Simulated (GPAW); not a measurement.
# ZnS (Wurtzite-2H): what the settings do to the optical spectrum, part 2 of 2

How far do the settings move the optical read-outs of ZnS (Wurtzite-2H)? The cell comes from an older database entry, whose edges can differ from later determinations, mostly by under a per cent.

GPAW 26.7.0; DFT, LDA, plane-wave PAW (GPAW data sets), scalar-relativistic, RPA, optical limit.

So far, electronic dielectric constant ε∞, mean over x, y and z (by symmetry where fewer were run): step 4 (dielectric function, RPA) 5.96.

The database entry behind the starting cell differs from later determinations by our own check (about 0.4 % short), so it need not match the best structure at ambient conditions.

## (8) Broadening, 0.5 eV

The broadening is typed; it stands in for lifetimes and for the finite mesh, and it sets peak heights.

This step: DFT, LDA, plane-wave PAW (GPAW data sets), scalar-relativistic, RPA, optical limit (GPAW 26.7.0).

Input file df.py:

```python
from gpaw.response.df import DielectricFunction

df = DielectricFunction('full.gpw', frequencies={'type': 'nonlinear', 'domega0': 0.03, 'omega2': 8},
                        ecut=30,
                        eta=0.5,
                        nbands=56,
                        txt='df.txt')
for direction in ['x']:
    df.get_dielectric_function(xc='RPA', direction=direction, filename=f'df_{direction}.csv')
```

On the command line:

```sh
$ OMP_NUM_THREADS=1 python df.py
```

The program printed:

```text
Using integrator: PointIntegrator
NonLinearFrequencyDescriptor(from 0.000 to 44.848 eV, 451 points)
Nonperiodic BCs:  [False False False]
Using integrator: PointIntegrator
NonLinearFrequencyDescriptor(from 0.000 to 44.848 eV, 451 points)
Nonperiodic BCs:  [False False False]

Calculating chi0 body with:
    Ground state adapter containing:
    Number of spins: 1
    Number of kpoints: 600
    Number of irreducible kpoints: 72
    Number of completely occupied states: 18
    Number of partially occupied states: 18

    Linear response parametrization:
    q_c: [0.0, 0.0, 0.0]
[...]
Calculating chi0 optical extensions with:
    Ground state adapter containing:
    Number of spins: 1
    Number of kpoints: 600
    Number of irreducible kpoints: 72
    Number of completely occupied states: 18
    Number of partially occupied states: 18

    Linear response parametrization:
    Number of frequency points: 451
    Planewave cutoff: 30.0
    Number of bands: 56
    Number of planewaves: 35
    Broadening (eta): 0.5
Integrating chi0 head and wings.

Symmetries of q_c:
    Direct symmetries (Uq -> q): 6
    Indirect symmetries (TUq -> q): 6
In total 12 allowed symmetries.

72 groups of equivalent kpoints. 88.0% reduction.

Integral kind: spectral function wings
```

The job ended after 26 s (1 thread of Arm Neoverse V1, shared host; peak memory 0.25 GiB).

This step gave:

* electronic dielectric constant ε∞ along x: 5.890
* main peak of Im epsilon, first axis: 5.375 eV
* centre of weight of the strongest loss peak in the window: 18.21 eV

The Im ε has structure finer than the step of the table below, so its rows give means over 1 eV, whole bins alone (the curve runs from 0 to 28.2 eV). Peaks (eV: height): base run 5.2: 9.85, 6.5: 7.99; broadening, 0.5 eV 5.4: 7.25.

The runs together. Im ε against photon energy; means over each step:

```tsv
photon energy (eV)	base run	broadening, 0.5 eV
1	0.0748	0.228
2	0.492	0.767
3	1.62	1.87
4	4.09	3.96
5	7.97	6.61
6	7.34	6.72
7	6.81	6.01
8	4.62	4.60
9	3.83	3.68
10	2.92	2.87
11	2.19	2.23
12	1.61	1.65
13	1.18	1.24
14	0.847	0.932
15	0.669	0.734
16	0.518	0.586
17	0.481	0.519
18	0.438	0.474
19	0.448	0.456
20	0.395	0.409
21	0.338	0.358
22	0.307	0.323
23	0.293	0.300
24	0.250	0.264
25	0.227	0.236
26	0.202	0.214
27	0.195	0.201
```

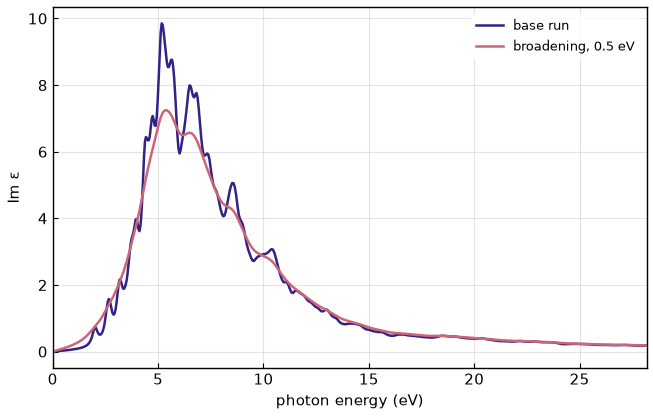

Im ε, plotted against photon energy.

ε∞ along x goes from 5.93 to 5.89, the main peak goes from 5.19 to 5.37 eV and the centre of weight of the strongest loss peak goes from 18.0 to 18.2 eV, at about the same cost with the bands' step included (this step alone took 26 s, against 26 s). The two runs hold different numbers of directions, so their times don't compare closely.

## (9) Runs side by side

Times include the step that made the bands; memory is that of the last step alone.

Times are for 1 thread of Arm Neoverse V1, shared host. The series side by side:

```tsv
no.	run	electronic dielectric constant ε∞ along x	main peak of Im epsilon, first axis (eV)	centre of weight of the strongest loss peak in the window (eV)	time	memory (GiB)
1	dielectric function, RPA	5.933	5.189	17.97	3.5 min	0.25
2	bootstrap kernel with scissors of 2 eV	5.436	7.069	20.53	3.5 min	0.25
3	ALDA kernel	6.093	5.187	18.59	3.5 min	0.43
4	long-range kernel, α = 0.1 with scissors of 1 eV	5.361	6.172	19.46	3.5 min	0.25
5	broadening, 0.5 eV	5.890	5.375	18.21	3.5 min	0.25
```

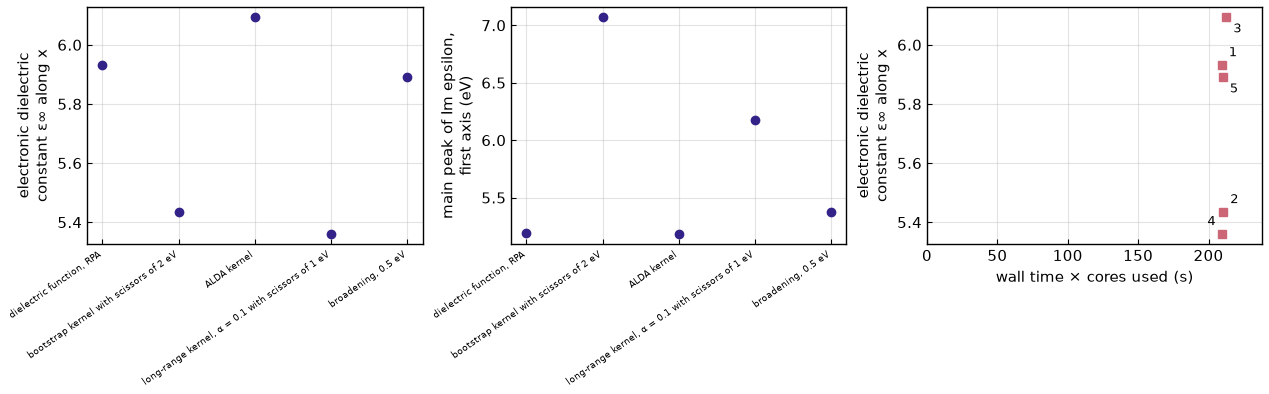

The series as plots; the last panel sets the first result against cost, with the runs numbered as in the table.

## (10) What came out

| Property | Result |
| --- | --- |
| electronic dielectric constant ε∞, mean over x, y and z (by symmetry where fewer were run) (RPA) | 5.96 |
| main peak of Im epsilon, first axis | 5.19 eV |
| centre of weight of the strongest loss peak in the window, first axis | 18.0 eV |

ε∞ moves most in “long-range kernel, α = 0.1 with scissors of 1 eV, E ∥ x” (-10 %), “bootstrap kernel with scissors of 2 eV, E ∥ x” (-8 %) and “ALDA kernel, E ∥ x” (+3 %). It changes by under 1 % in “broadening, 0.5 eV, E ∥ x”. On the mesh the gap is 1.99 eV and the least direct gap 1.99 eV. Across the runs of step 9 the electronic dielectric constant ε∞ along x runs from 5.36 (long-range kernel, α = 0.1 with scissors of 1 eV) to 6.09 (ALDA kernel). In the base spectrum excitons and phonon-assisted transitions are missing; LDA gaps are as a rule too small, which pulls the onset down and ε∞ up. Long-range and bootstrap kernels model the attraction of electron and hole only roughly. The sum runs over mesh points, so small or evenly spaced maxima can still be ripples of the mesh. The curves end at 28 eV, about where the summed bands run out. The mesh misses the corner K of the hexagonal zone, so gaps read from it can be too wide where band edges lie there. In this version of GPAW the matrix elements of the optical limit are incomplete, which can lower ε − 1 by up to a tenth where first-row anions or d states rule, and shift it by more in d metals.

[Machine, clock and banner lines and Python warnings are left out of the logs.]

[Logs are printed without paths, hosts, clocks, repeated set-up lines and the standing remarks that a program may print on its own settings, such as how far it seeks lower states.]

[Hosts, paths, dates, database ids (printed as entryN), source tags and the programs' standing remarks are cut or masked in the printed files.]
